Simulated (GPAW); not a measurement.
# The Pd L₃ edge of Cu₃Pd beside the emission into the same level

Cu₃Pd, cubic, space group Pm3̄m (No. 221), a = 3.690 Å. Nearest to the absorbing atom are 12 Cu at 2.61 Å. GPAW gave the spectrum, with LDA and dipole transitions into the empty bands. The core level stays filled, so the final states are those of the ground state. Each line is drawn as a Gaussian of 2.25 eV full width that widens to 3.5 eV at 25 eV.

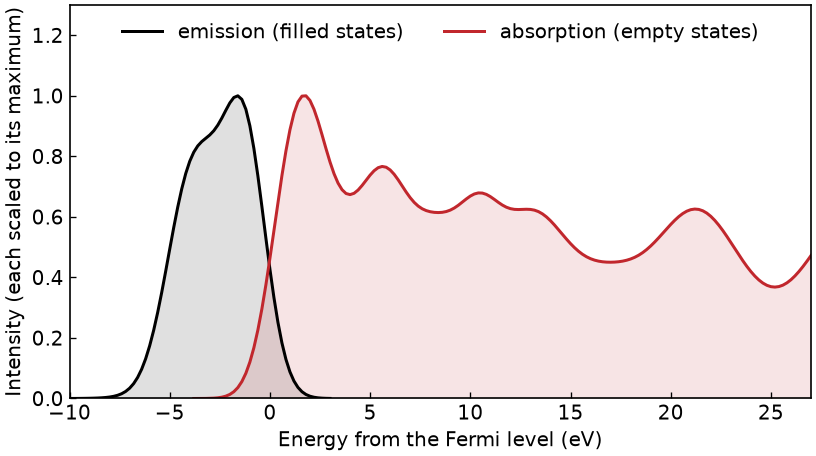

The emission is strongest 1.6 eV below the Fermi level, the absorption 1.7 eV above it. There is no gap on the mesh used, so the filled and empty parts meet. Both parts show the d and s character at the Pd atom: emission that of the filled bands, absorption that of the empty ones. Such bands belong to the neighbours as well. The L₂ edge, which follows at higher energy, isn't included. The missing core hole would change the absorption, in the first few eV most of all.

Unless a measurement is named, the values are calculated.

What the underlying runs cost (GPAW, LDA, Cu3Pd, 4 atoms, cutoff 430 eV), all on 4 MPI ranks of Intel Xeon Platinum 8375C at 2.90GHz (Ice Lake), shared host:

| run | k-mesh | spectrum's k-mesh | empty bands | wall time |
| --- | --- | --- | --- | --- |
| SCF | 7×7×7 | – | – | 8.8 s |
| core-level spectrum | 9×9×9 | 7×7×7 | 38 | 20 s |
